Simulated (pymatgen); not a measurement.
# Simulated neutron powder pattern of CeNi₂As₂

CeNi₂As₂, tetragonal, space group I4/mmm (No. 139), a = 4.014 Å and c = 10.093 Å (computed by DFT). The neutron powder pattern was calculated from the crystal structure from 2° to 60° for neutrons of 1 Å (kinematic theory, the nuclei alone scatter, B factors of 1.0 to 1.2 Å²). Lines under 0.5 % of the strongest are left out.

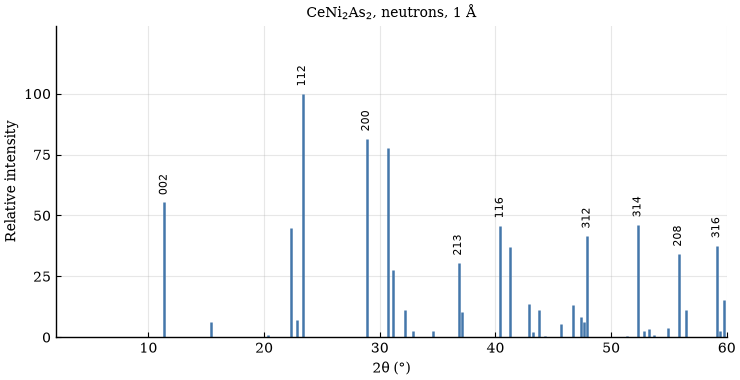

The strongest line is (112) at 2θ = 23.32°, which by Bragg's law belongs to a spacing of 2.474 Å. The next strongest, (200) at 28.85°, reaches 82 % of it. The lines (002), (004) and (008) are orders of reflection by the same planes, stacked along the long c axis. For every line h + k + l is even: the cell is body-centred, and the other reflections cancel.

The nine strongest lines:

| 2θ (°) | d (Å) | hkl | planes | relative intensity |
| --- | --- | --- | --- | --- |
| 11.37 | 5.046 | 002 | 2 | 55 |
| 22.36 | 2.579 | 103 | 8 | 45 |
| 23.32 | 2.474 | 112 | 8 | 100 |
| 28.85 | 2.007 | 200 | 4 | 82 |
| 30.75 | 1.886 | 114 | 8 | 78 |
| 40.43 | 1.447 | 116 | 8 | 46 |
| 47.93 | 1.231 | 312 | 16 | 42 |
| 52.33 | 1.134 | 314 | 16 | 46 |
| 59.13 | 1.013 | 316 | 16 | 38 |

Run time: 1.2 s on 1 thread of Arm Neoverse V2, shared host (pymatgen, neutron powder pattern, CeNi2As2).
